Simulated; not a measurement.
# Be2CdS3: from a guess to a relaxed structure, part 2 of 3

Aim: relax a trial structure of Be2CdS3 and see where it ends.

DFT PBE, scalar-relativistic, plane waves, PAW. The steps go on from the part before.

**3. A loose first relaxation**

The input, input.yaml:

```yaml
crystal:
  lattice:
    - [3.99826712, 0.0, 0.0]
    - [-1.99913356, 3.4626009, 0.0]
    - [0.0, 0.0, 9.13732214]
  atoms:
    - { symbol: Be, position: [0.33333333, 0.66666667, 0.239123] }
    - { symbol: Be, position: [0.33333333, 0.66666667, 0.760877] }
    - { symbol: Cd, position: [0.66666667, 0.33333333, 0.0] }
    - { symbol: S, position: [0.66666667, 0.33333333, 0.5] }
    - { symbol: S, position: [0.0, 0.0, 0.0] }
    - { symbol: S, position: [0.0, 0.0, 0.5] }
basis:
  ecutwfc: 420
kpoints:
  mp_grid: { grid: [6, 6, 2] }
hamiltonian:
  xc: pbe
scf:
  occupations: { method: gaussian, width: 0.1 }
  lower_state_search: "off"
output:
  forces: true
  stress: true
  eigenvalues: true
relax:
  adjacent_minimum: "off"
  f_tol: 0.04
  max_steps: 70
  cell: { stress_tol: 0.4 }
```

Launch:

```console
dft run input.yaml --threads 1 --pin off --max-ram 2560MiB --backend cpu --events-out ev --progress --plain --runs-dir out
```

The program printed:

```text
Warning: RAYON_NUM_THREADS=1 ignored (pool sized by the plan → 1); use --threads N
Engine: dft, x86_64-unknown-linux-gnu
Pseudopotentials: kind: paw
Pseudopotential: Be, paw, valence charge 2, recommended cutoff 420 eV (normal), Be.paw
Pseudopotential: Cd, paw, valence charge 20, recommended cutoff 420 eV (normal), Cd.paw
Pseudopotential: S, paw, valence charge 6, recommended cutoff 420 eV (normal), S.paw
Functional definition: PBE
  parameter kappa = 0.804
  parameter beta = 0.06672455060314922
  exchange = pbe_x(kappa = kappa, mu = beta*pi^2/3)
  correlation = pbe_c(beta = beta)
Crystal: 6 atoms, lattice volume = 126.501 Å³
Basis set: ecut = 420 eV, 2527 PW (Γ), exchange–correlation on 54×54×128 points (8 copies of the dense FFT grid, shifted against one another)
Bands: 27, of which v1, the nominal top of the filled ones, is band 21 counted from 1 (20 counted from 0)
Symmetry: 12 space group operations
Space group: P-6m2 (ITA 187), of the structure as read, at distance tolerance 5.0e-5 Å
k-points: 14 of 72 (time reversal used)
Non-local potential: Be, projectors of the file, l = 0: 2, l = 1: 2, l = 2: 1
Non-local potential: Cd, projectors of the file, l = 0: 3, l = 1: 2, l = 2: 2, l = 3: 1
Non-local potential: S, projectors of the file, l = 0: 2, l = 1: 2, l = 2: 2
PAW form: soft (Blöchl's): semilocal exchange-correlation on the pseudo side does not see the compensation charge
PAW one-centre angular grid: Be, 110 points (default); XC on 64 Gauss nodes
PAW one-centre angular grid: Cd, 590 points (default); XC on 64 Gauss nodes
PAW one-centre angular grid: S, 110 points (default); XC on 64 Gauss nodes
Initial density: superposition of atomic densities (neutral atoms: chi_scale 0, normalization atom), corrected by the library's trained network
Initial wavefunctions: pseudopotential atomic-orbital guess
Functional: x = pbe(κ = 0.804, μ = 0.2195149727645171), c = pbe(β = 0.06672455060314922)
SCF iter   1: F=—  HF=-11138.655683 eV  |F-HF|=—  |Δ(HF+E_count)|=         —  Δρ=4.55e-3  dr2=1.08e-1  ethr=1.77e-3  ⟨swp⟩=6.1  Hψ=1724  notcnv=0
preconditioner: auto → Kerker (q_TF=auto, 2.270 Å⁻¹)  [metal: Δε(μ)=0.047 eV  Ē_g=8.964 eV  σ=0.100 eV  W_gap=0.25  n_scr=24 (ndim 8)  ℏωp=19.3 eV  f_vac=0.000  D(μ)=4.70/eV (n_scr^D=36)]
SCF iter   2: F=—  HF=-11138.648758 eV  |F-HF|=—  |Δ(HF+E_count)|=   6.92e-3  Δρ=2.96e-3  dr2=4.61e-2  ethr=2.57e-4  ⟨swp⟩=1.0  Hψ=490  notcnv=0
SCF iter   3: F=—  HF=-11138.643642 eV  |F-HF|=—  |Δ(HF+E_count)|=   5.12e-3  Δρ=6.76e-4  dr2=5.56e-4  ethr=1.10e-4  ⟨swp⟩=1.6  Hψ=372  notcnv=0  defer=1
SCF iter   4: F=—  HF=-11138.643657 eV  |F-HF|=—  |Δ(HF+E_count)|=   1.43e-5  Δρ=3.52e-4  dr2=3.40e-4  ethr=1.32e-6  ⟨swp⟩=2.0  Hψ=604  notcnv=0  defer=1
SCF iter   5: F=—  HF=-11138.643618 eV  |F-HF|=—  |Δ(HF+E_count)|=   3.90e-5  Δρ=8.27e-5  dr2=1.95e-5  ethr=8.09e-7  ⟨swp⟩=1.4  Hψ=473  notcnv=0  defer=1
SCF iter   6: F=—  HF=-11138.643731 eV  |F-HF|=—  |Δ(HF+E_count)|=   1.13e-4  Δρ=2.43e-5  dr2=1.62e-6  ethr=4.63e-8  ⟨swp⟩=1.6  Hψ=380  notcnv=0  defer=1
SCF iter   7: F=—  HF=-11138.643731 eV  |F-HF|=—  |Δ(HF+E_count)|=   1.84e-7  Δρ=9.05e-6  dr2=1.72e-7  ethr=3.85e-9  ⟨swp⟩=2.4  Hψ=619  notcnv=0  defer=1
SCF iter   8: F=-11138.643731 eV  HF=-11138.643731 eV  |F-HF|=1.71e-8  |Δ(HF+E_count)|=   4.48e-8  Δρ=2.89e-6  dr2=3.31e-8  ethr=2.38e-10  ⟨swp⟩=7.8  Hψ=1511  notcnv=0
SCF 1 converged in 8 iterations: F = -11138.643731 eV  dr2 = 3.31e-8
relax step   1: F+E_penalty+E_count = -11138.64373093 eV  Δ(F+E_penalty+E_count) = +0.000e0 eV  max|allowed force component| = 3.910e-1 eV/Å  Δτ_max = 0.0000 Å  P = +6.151 GPa  Ω = 126.501 Å³  (8 SCF iters, dr2 threshold 1.00e-7 eV, accepted)
Crystal: 6 atoms, lattice volume = 128.518 Å³
Basis set: ecut = 420 eV, 2465 PW (Γ), exchange–correlation on 54×54×128 points (8 copies of the dense FFT grid, shifted against one another)
Initial density: handed on by an earlier stage of this run
Initial wavefunctions: those handed on with the density
iter 1 solved again at ethr=3.02e-3 eV; its pass at ethr=3.10e-3 eV (dr2=1.27e0 eV) is discarded
SCF iter   1: F=—  HF=-11139.501447 eV  |F-HF|=—  |Δ(HF+E_count)|=         —  Δρ=1.12e-2  dr2=1.27e0  ethr=3.02e-3  ⟨swp⟩=1.0  Hψ=2282  notcnv=0
preconditioner: auto → Kerker (q_TF=auto, 2.264 Å⁻¹)  [metal: Δε(μ)=0.069 eV  Ē_g=8.801 eV  σ=0.100 eV  W_gap=0.37  n_scr=24 (ndim 8)  ℏωp=19.1 eV  f_vac=0.000  D(μ)=3.45/eV (n_scr^D=24)]
SCF iter   2: F=—  HF=-11139.412972 eV  |F-HF|=—  |Δ(HF+E_count)|=   8.85e-2  Δρ=3.35e-3  dr2=4.88e-2  ethr=3.02e-3  ⟨swp⟩=1.0  Hψ=378  notcnv=0
SCF iter   3: F=—  HF=-11139.407486 eV  |F-HF|=—  |Δ(HF+E_count)|=   5.49e-3  Δρ=2.18e-3  dr2=1.76e-2  ethr=1.16e-4  ⟨swp⟩=1.1  Hψ=491  notcnv=0
SCF iter   4: F=—  HF=-11139.404625 eV  |F-HF|=—  |Δ(HF+E_count)|=   2.86e-3  Δρ=5.69e-4  dr2=6.73e-4  ethr=4.20e-5  ⟨swp⟩=2.1  Hψ=430  notcnv=0
SCF iter   5: F=—  HF=-11139.404661 eV  |F-HF|=—  |Δ(HF+E_count)|=   3.61e-5  Δρ=1.44e-4  dr2=3.43e-5  ethr=1.60e-6  ⟨swp⟩=2.1  Hψ=504  notcnv=0
SCF iter   6: F=—  HF=-11139.404911 eV  |F-HF|=—  |Δ(HF+E_count)|=   2.50e-4  Δρ=5.76e-5  dr2=4.33e-6  ethr=8.17e-8  ⟨swp⟩=2.0  Hψ=555  notcnv=0
SCF iter   7: F=—  HF=-11139.404911 eV  |F-HF|=—  |Δ(HF+E_count)|=   1.81e-7  Δρ=2.55e-5  dr2=7.39e-7  ethr=1.43e-9  ⟨swp⟩=8.9  Hψ=1784  notcnv=0
SCF iter   8: F=-11139.404911 eV  HF=-11139.404911 eV  |F-HF|=5.25e-9  |Δ(HF+E_count)|=   1.39e-7  Δρ=5.47e-6  dr2=7.86e-8  ethr=1.43e-9  ⟨swp⟩=4.4  Hψ=1297  notcnv=0
the search or the solves at the SCF's close seem to have found levels that the self-consistency loop had missed (the run counts 1). By its estimate they hold under 1e-12 electrons; where the run keeps them, the occupations were computed again with them
SCF 2 converged in 8 iterations: F = -11139.404911 eV  dr2 = 7.86e-8
relax step   2: F+E_penalty+E_count = -11139.40491101 eV  Δ(F+E_penalty+E_count) = -7.612e-1 eV  max|allowed force component| = 5.686e-1 eV/Å  Δτ_max = 0.1592 Å  P = +1.528 GPa  Ω = 128.518 Å³  energy of the carried Pulay correction = -2.554e-4 eV  (8 SCF iters, dr2 threshold 6.00e-7 eV, accepted)
Crystal: 6 atoms, lattice volume = 127.380 Å³
Basis set: ecut = 420 eV, 2493 PW (Γ), exchange–correlation on 54×54×128 points (8 copies of the dense FFT grid, shifted against one another)
iter 1 solved again at ethr=1.08e-3 eV; its pass at ethr=3.10e-3 eV (dr2=4.55e-1 eV) is discarded
SCF iter   1: F=—  HF=-11140.079783 eV  |F-HF|=—  |Δ(HF+E_count)|=         —  Δρ=8.06e-3  dr2=4.56e-1  ethr=1.08e-3  ⟨swp⟩=1.0  Hψ=2239  notcnv=0
preconditioner: auto → Kerker (q_TF=auto, 2.268 Å⁻¹)  [metal: Δε(μ)=0.088 eV  Ē_g=8.717 eV  σ=0.100 eV  W_gap=0.47  n_scr=22 (ndim 8)  ℏωp=19.2 eV  f_vac=0.000  D(μ)=3.28/eV (n_scr^D=22)]
SCF iter   2: F=—  HF=-11140.036814 eV  |F-HF|=—  |Δ(HF+E_count)|=   4.30e-2  Δρ=3.87e-3  dr2=9.48e-2  ethr=1.08e-3  ⟨swp⟩=1.0  Hψ=378  notcnv=0
preconditioner: auto → Resta (q_TF=auto, 2.268 Å⁻¹)  ε∞=5.9  [insulator: Δε(μ)=0.161 eV  Ē_g=8.695 eV  σ=0.100 eV  W_gap=0.71  n_scr=22 (ndim 8)  ℏωp=19.2 eV  f_vac=0.000  D(μ)=2.51/eV (n_scr^D=22)  ε∞_Penn≈5.9]
SCF iter   3: F=—  HF=-11140.023655 eV  |F-HF|=—  |Δ(HF+E_count)|=   1.32e-2  Δρ=1.28e-3  dr2=2.54e-3  ethr=2.26e-4  ⟨swp⟩=1.2  Hψ=445  notcnv=0
SCF iter   4: F=—  HF=-11140.023460 eV  |F-HF|=—  |Δ(HF+E_count)|=   1.95e-4  Δρ=3.77e-4  dr2=2.25e-4  ethr=6.05e-6  ⟨swp⟩=2.2  Hψ=624  notcnv=0  defer=1
SCF iter   5: F=—  HF=-11140.023748 eV  |F-HF|=—  |Δ(HF+E_count)|=   2.88e-4  Δρ=2.04e-4  dr2=4.19e-5  ethr=5.36e-7  ⟨swp⟩=2.0  Hψ=641  notcnv=0  defer=1
SCF iter   6: F=—  HF=-11140.023739 eV  |F-HF|=—  |Δ(HF+E_count)|=   9.41e-6  Δρ=2.49e-5  dr2=2.15e-6  ethr=9.96e-8  ⟨swp⟩=2.0  Hψ=540  notcnv=0  defer=1
SCF iter   7: F=-11140.023738 eV  HF=-11140.023739 eV  |F-HF|=2.88e-7  |Δ(HF+E_count)|=   7.84e-8  Δρ=7.90e-6  dr2=3.82e-7  ethr=1.43e-9  ⟨swp⟩=7.4  Hψ=1690  notcnv=0
SCF 3 converged in 7 iterations: F = -11140.023738 eV  dr2 = 3.82e-7
relax step   3: F+E_penalty+E_count = -11140.02373837 eV  Δ(F+E_penalty+E_count) = -6.188e-1 eV  max|allowed force component| = 8.909e-1 eV/Å  Δτ_max = 0.1464 Å  P = -1.530 GPa  Ω = 127.380 Å³  energy of the carried Pulay correction = -1.117e-4 eV  (7 SCF iters, dr2 threshold 6.00e-7 eV, accepted)
[... from here on, the SCF cycles and remarks between the steps are left out ...]
relax step   4: F+E_penalty+E_count = -11140.66359256 eV  Δ(F+E_penalty+E_count) = -6.399e-1 eV  max|allowed force component| = 1.002e0 eV/Å  Δτ_max = 0.1604 Å  P = -2.865 GPa  Ω = 124.066 Å³  energy of the carried Pulay correction = +3.137e-4 eV  (7 SCF iters, dr2 threshold 6.00e-7 eV, accepted)
relax step   5: F+E_penalty+E_count = -11141.23736361 eV  Δ(F+E_penalty+E_count) = -5.738e-1 eV  max|allowed force component| = 8.587e-1 eV/Å  Δτ_max = 0.1727 Å  P = -3.017 GPa  Ω = 118.588 Å³  energy of the carried Pulay correction = +1.042e-3 eV  (7 SCF iters, dr2 threshold 6.00e-7 eV, accepted)
relax step   6: F+E_penalty+E_count = -11141.69000483 eV  Δ(F+E_penalty+E_count) = -4.526e-1 eV  max|allowed force component| = 7.326e-1 eV/Å  Δτ_max = 0.1940 Å  P = -1.933 GPa  Ω = 111.686 Å³  energy of the carried Pulay correction = +2.008e-3 eV  (8 SCF iters, dr2 threshold 6.00e-7 eV, accepted)
relax step   7: F+E_penalty+E_count = -11141.80308436 eV  Δ(F+E_penalty+E_count) = -1.131e-1 eV  max|allowed force component| = 3.120e-1 eV/Å  Δτ_max = 0.1951 Å  P = +0.197 GPa  Ω = 107.859 Å³  energy of the carried Pulay correction = +2.568e-3 eV  (10 SCF iters, dr2 threshold 6.00e-7 eV, accepted)
relax step   8: F+E_penalty+E_count = -11141.83590685 eV  Δ(F+E_penalty+E_count) = -3.282e-2 eV  max|allowed force component| = 1.587e-1 eV/Å  Δτ_max = 0.0205 Å  P = -0.524 GPa  Ω = 110.407 Å³  energy of the carried Pulay correction = +2.193e-3 eV  (7 SCF iters, dr2 threshold 6.00e-7 eV, accepted)
relax step   9: F+E_penalty+E_count = -11141.84553830 eV  Δ(F+E_penalty+E_count) = -9.631e-3 eV  max|allowed force component| = 5.708e-2 eV/Å  Δτ_max = 0.0382 Å  P = +0.491 GPa  Ω = 110.103 Å³  energy of the carried Pulay correction = +2.238e-3 eV  (6 SCF iters, dr2 threshold 6.00e-7 eV, accepted)
relax step  10: F+E_penalty+E_count = -11141.84940101 eV  Δ(F+E_penalty+E_count) = -3.863e-3 eV  max|allowed force component| = 7.176e-2 eV/Å  Δτ_max = 0.0433 Å  P = +0.142 GPa  Ω = 112.401 Å³  energy of the carried Pulay correction = +1.905e-3 eV  (6 SCF iters, dr2 threshold 6.00e-7 eV, accepted)
relax step  11: F+E_penalty+E_count = -11141.85001151 eV  Δ(F+E_penalty+E_count) = -6.105e-4 eV  max|allowed force component| = 2.841e-3 eV/Å  Δτ_max = 0.0024 Å  P = -0.005 GPa  Ω = 112.930 Å³  energy of the carried Pulay correction = +1.830e-3 eV  (6 SCF iters, dr2 threshold 3.22e-7 eV, accepted)
Basis set: ecut = 420 eV, 2225 PW (Γ), exchange–correlation on 60×60×96 points (8 copies of the dense FFT grid, shifted against one another)
Initial wavefunctions: pseudopotential atomic-orbital guess (no wavefunctions were taken with the density)
iter 1 solved again at ethr=8.51e-7 eV; its pass at ethr=3.10e-3 eV (dr2=3.57e-4 eV) is discarded
SCF iter   1: F=—  HF=-11141.850350 eV  |F-HF|=—  |Δ(HF+E_count)|=         —  Δρ=1.68e-4  dr2=3.85e-6  ethr=8.51e-7  ⟨swp⟩=3.3  Hψ=2699  notcnv=0
preconditioner: auto → Resta (q_TF=auto, 2.314 Å⁻¹)  ε∞=6.0  [insulator: Δε(μ)=0.137 eV  Ē_g=9.092 eV  σ=0.100 eV  W_gap=0.62  n_scr=22 (ndim 8)  ℏωp=20.4 eV  f_vac=0.000  D(μ)=4.98/eV (n_scr^D=36)  ε∞_Penn≈6.0]
SCF iter   2: F=—  HF=-11141.850406 eV  |F-HF|=—  |Δ(HF+E_count)|=   5.51e-5  Δρ=8.64e-5  dr2=1.07e-6  ethr=9.18e-9  ⟨swp⟩=2.2  Hψ=623  notcnv=0
SCF iter   3: F=—  HF=-11141.850410 eV  |F-HF|=—  |Δ(HF+E_count)|=   4.37e-6  Δρ=1.29e-5  dr2=7.52e-8  ethr=2.56e-9  ⟨swp⟩=2.0  Hψ=648  notcnv=0
SCF iter   4: F=-11141.850410 eV  HF=-11141.850410 eV  |F-HF|=2.80e-10  |Δ(HF+E_count)|=   5.84e-8  Δρ=1.91e-6  dr2=2.97e-9  ethr=9.14e-12  ⟨swp⟩=3.5  Hψ=1538  notcnv=0
SCF 12 converged in 4 iterations: F = -11141.850410 eV  dr2 = 2.97e-9
relax step  12: F+E_penalty+E_count = -11141.85040997 eV  Δ(F+E_penalty+E_count) = -3.985e-4 eV  max|allowed force component| = 3.140e-3 eV/Å  Δτ_max = 0.0000 Å  P = +0.000 GPa  Ω = 112.930 Å³  stress off target by 2.48e-2 GPa  SCF on the basis re-selected at this cell (its energy is not comparable with the rows above)  (4 SCF iters)
basis re-selected at this cell: Δ(F+E_penalty+E_count) = -3.985e-4 eV, ΔP = +0.005 GPa vs the last step (what re-selecting the basis moved, of the pressure what is left beyond the Pulay correction that the steps carried, after the strain that the cell walked since its last selection, with what the two solves' SCF thresholds leave and, on support functions, any second-order correction that the steps lacked; it is no measure of the basis error at this ecutwfc). The dense FFT grid was sized anew with the basis: this SCF ran on 30×30×48 points, the steps before it on 27×27×64, so part of this shift can come from that change (see relax.cell in the input reference). This SCF's stress stands 2.48e-2 GPa from its target on what of the cell is left free (relax.cell.stress_tol is 4.00e-1 GPa) and its largest allowed force component is 3.14e-3 eV/Å (relax.f_tol is 4.00e-2 eV/Å): within both
SCF converged after 4 iterations
Free energy (F): -11141.850410 eV
Harris-Foulkes:  -11141.850410 eV  (|F-HF|=2.80e-10)
Internal energy: -11141.825484 eV  (E = F + TS)
E sigma→0 (E₀):  -11141.837947 eV
Entropy (-TS):   -0.024926 eV (-4.154 meV/atom)
Fermi energy:    7.410837 eV
--- Per-component energies (eV) ---
  E_band       = -520.798496
  E_kinetic    = 853.133471
  E_local      = -4862.940474  (includes V_loc(G=0)·N_el)
  E_nonlocal   = 130.345733
  E_hartree    = 2217.132656
  E_xc         = -501.811473
  E_vxc        = -518.181305  (∫ρ·V_xc dr)
  E_paw        = -6002.597506  (= ΣΔE_a)
  E_vpaw       = -557.420725  (= ΣTr[D̂ρ^β])
  E_aug_tail   = 0.000018  (compensation charges beyond the density's cutoff)
  E_ewald      = -2975.087910
  E_smearing   = -0.024926  (= −TS)
  E_closure    = -0.000000  (closes the sum)
  Σ components = -11141.850410   (vs F -11141.850410, Δ=0.00e0)
--- Forces (eV/Å), atoms counted from 1 ---
  atom   1  Be    -0.00000000    -0.00000000     0.00313983
  atom   2  Be    -0.00000000    -0.00000000    -0.00313983
  atom   3  Cd    -0.00000000    -0.00000000     0.00000000
  atom   4  S     -0.00000000    -0.00000000     0.00000000
  atom   5  S      0.00000000     0.00000000    -0.00000000
  atom   6  S      0.00000000     0.00000000    -0.00000000
  max |Σ_I F_I| component: 3.01e-17 eV/Å
--- Stress (GPa, compression-positive) ---
        0.012411      -0.000000      -0.000000
       -0.000000       0.012411       0.000000
       -0.000000       0.000000      -0.024785
  P = ⅓ Tr σ = 0.0000 GPa (0.000 kbar)
--- Band table (eV; the first three rows and the last of 14) ---
  k-point 0: bands = ["-95.8087", "-56.9070", "-56.8620", "-56.8620", "-8.5398", "-6.4134", "-2.5353", "-2.2519", "-2.2519", "-1.6925", "-1.6925", "-1.4659", "1.0823", "1.8766", "1.8766", "4.3480", "4.3480", "4.8078", "5.1928", "5.1928", "5.3075", "6.1331", "7.0231", "9.6142", "9.9825", "11.1764", "11.1764"]
  k-point 1: bands = ["-95.8087", "-56.9070", "-56.8620", "-56.8620", "-8.5276", "-6.4429", "-2.5310", "-2.2515", "-2.2515", "-1.6937", "-1.6937", "-1.5447", "1.7565", "1.8838", "1.8838", "3.3740", "4.3604", "4.3604", "5.1637", "5.1637", "5.8226", "6.3752", "7.2501", "8.7632", "10.5339", "10.5339", "10.7068"]
  k-point 2: bands = ["-95.8087", "-56.9070", "-56.8621", "-56.8620", "-8.3201", "-6.3273", "-3.2967", "-2.2081", "-2.1810", "-1.7304", "-1.6973", "-1.4533", "1.3385", "1.3564", "1.9020", "3.7138", "4.2515", "4.7921", "4.9182", "5.3599", "6.5658", "6.6578", "7.5867", "8.7724", "9.8778", "10.6318", "11.3788"]
  k-point 13: bands = ["-95.8087", "-56.9070", "-56.8622", "-56.8622", "-6.4592", "-6.2756", "-6.0416", "-1.9361", "-1.9219", "-1.7998", "-1.7723", "-1.2113", "-1.0540", "1.4956", "2.4078", "4.0623", "4.1811", "4.8605", "5.0389", "5.0441", "6.9026", "7.2333", "8.2074", "8.9746", "10.4636", "10.7933", "11.8606"]
--- Relaxed structure (11 steps of the walk, 11 accepted, 1 SCFs on fresh bases) ---
  F+E_penalty+E_count = -11141.85040997 eV   max|allowed force component| = 3.140e-3 eV/Å   (the final SCF, on the basis selected at the relaxed cell)
  cell:  # Å, volume = 112.9301 Å³
    - [4.273900480544319, 5.3177344879099914e-33, -4.090564990699993e-34]
    - [-2.1369502402721596, 3.7013063893979004, -9.596135695236547e-18]
    - [-9.348252359545912e-34, -2.5322867323247424e-17, 7.138882882266534]
  atoms:
    - { symbol: Be, position: [0.3333333333333333, 0.6666666666666666, 0.3580360303654161] }
    - { symbol: Be, position: [0.3333333333333333, 0.6666666666666666, 0.6419639696345838] }
    - { symbol: Cd, position: [0.6666666666666666, 0.3333333333333333, -7.703719777548943e-34] }
    - { symbol: S, position: [0.6666666666666666, 0.3333333333333333, 0.5] }
    - { symbol: S, position: [-9.019712306376824e-34, -3.4863492043492236e-33, -6.822598382223821e-34] }
    - { symbol: S, position: [9.62964972193618e-34, 3.0814879110195774e-33, 0.5] }
```

It took 38 s on 1 thread of Intel Xeon Platinum 8488C (Sapphire Rapids), shared host; peak memory 0.44 GiB.

Step by step:

```
step  E - E(step 1) (eV/cell)  largest force component (eV/Å)  pressure (GPa)  volume (Å³)
   1                   0.0000                          0.3910            6.15       126.50
   2                  -0.7612                          0.5686            1.53       128.52
   3                  -1.3800                          0.8909           -1.53       127.38
   4                  -2.0199                          1.0017           -2.86       124.07
   5                  -2.5936                          0.8587           -3.02       118.59
   6                  -3.0463                          0.7326           -1.93       111.69
   7                  -3.1594                          0.3120            0.20       107.86
   8                  -3.1922                          0.1587           -0.52       110.41
   9                  -3.2018                          0.0571            0.49       110.10
  10                  -3.2057                          0.0718            0.14       112.40
  11                  -3.2063                          0.0028            0.00       112.93
  12                  -3.2067                          0.0031            0.00       112.93
```

Step 1 is the start. Step 12 repeats the geometry before it on a plane-wave basis chosen anew for that cell, so its energy need not be comparable with the rows above.

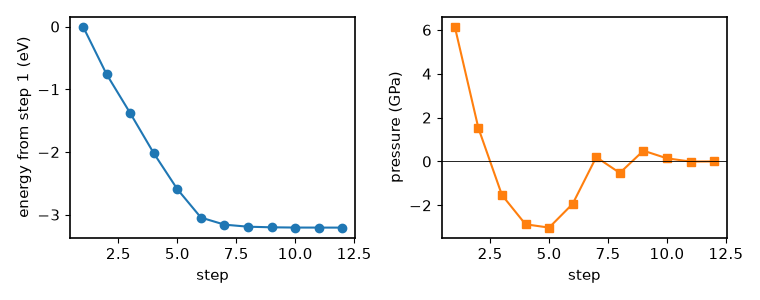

Energy and pressure along the relaxation.

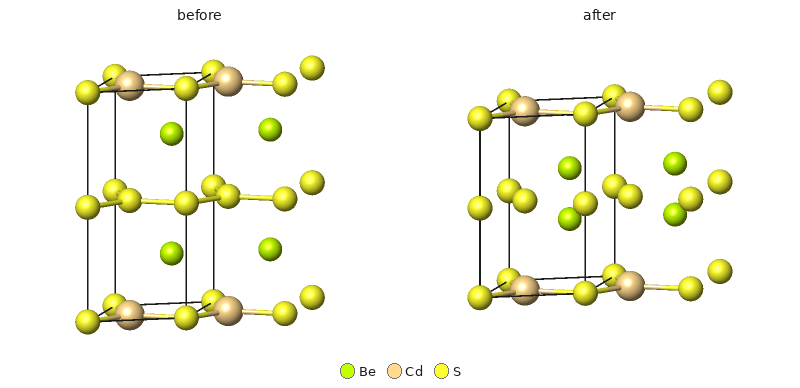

The structure before (left) and after (right) the relaxation, drawn at the same scale.

|  | before | after | change |
| --- | --- | --- | --- |
| a (Å) | 3.998 | 4.274 | +6.9 % |
| b (Å) | 3.998 | 4.274 | +6.9 % |
| c (Å) | 9.137 | 7.139 | -21.9 % |
| volume (Å³/atom) | 21.08 | 18.82 | -10.7 % |
| shortest distance (Å) | 2.308 | 2.027 | -12.2 % |
| space group (0.01 Å) | P-6m2 | P-6m2 | same |

Forces and stress were held to the start's 12 operations: a distortion of lower symmetry was not tested.

**4. Another rough relaxation**

The end of the coarse run is made exact in the group found at a tolerance of 0.06 Å and reduced to its primitive cell.

The input, input.yaml:

```yaml
crystal:
  lattice:
    - [4.2739004805, 0.0, 0.0]
    - [-2.1369502403, 3.7013063894, 0.0]
    - [0.0, 0.0, 7.1388828823]
  atoms:
    - { symbol: Be, position: [0.3333333333, 0.6666666667, 0.3580360304] }
    - { symbol: Be, position: [0.3333333333, 0.6666666667, 0.6419639696] }
    - { symbol: Cd, position: [0.6666666667, 0.3333333333, 0.0] }
    - { symbol: S, position: [0.6666666667, 0.3333333333, 0.5] }
    - { symbol: S, position: [0.0, 0.0, 0.0] }
    - { symbol: S, position: [0.0, 0.0, 0.5] }
basis:
  ecutwfc: 420
kpoints:
  mp_grid: { grid: [6, 6, 4] }
hamiltonian:
  xc: pbe
scf:
  occupations: { method: gaussian, width: 0.1 }
  lower_state_search: "off"
output:
  forces: true
  stress: true
  eigenvalues: true
relax:
  adjacent_minimum: "off"
  f_tol: 0.04
  max_steps: 70
  cell: { stress_tol: 0.4 }
```

Launch:

```console
dft run input.yaml --threads 1 --pin off --max-ram 2560MiB --backend cpu --events-out ev --progress --plain --runs-dir out
```

The program printed, cut to the lines that bear on the results:

```text
[...]
relax step   4: F+E_penalty+E_count = -11141.90690693 eV  Δ(F+E_penalty+E_count) = +2.756e-4 eV  max|allowed force component| = 5.776e-3 eV/Å  Δτ_max = 0.0000 Å  P = +0.050 GPa  Ω = 110.779 Å³  stress off target by 7.10e-2 GPa  SCF on the basis re-selected at this cell (its energy is not [...]
SCF converged after 4 iterations
Free energy (F): -11141.906907 eV
[...]
E sigma→0 (E₀):  -11141.899237 eV
[...]
    - { symbol: Be, position: [0.3333333333333333, 0.6666666666666666, 0.3537608590843427] }
    - { symbol: Be, position: [0.3333333333333333, 0.6666666666666666, 0.6462391409156573] }
    - { symbol: Cd, position: [0.6666666666666666, 0.3333333333333333, -2.407412430484045e-34] }
    - { symbol: S, position: [0.6666666666666666, 0.3333333333333333, 0.5] }
    - { symbol: S, position: [6.296696944728156e-33, 2.5901263689196207e-33, -3.7769241582983323e-34] }
    - { symbol: S, position: [1.4925957069001078e-33, 3.700180526981592e-34, 0.5] }
```

It took 15 s on 1 thread of Intel Xeon Platinum 8488C (Sapphire Rapids), shared host; peak memory 0.45 GiB.

(Continued in part 3 of 3.)
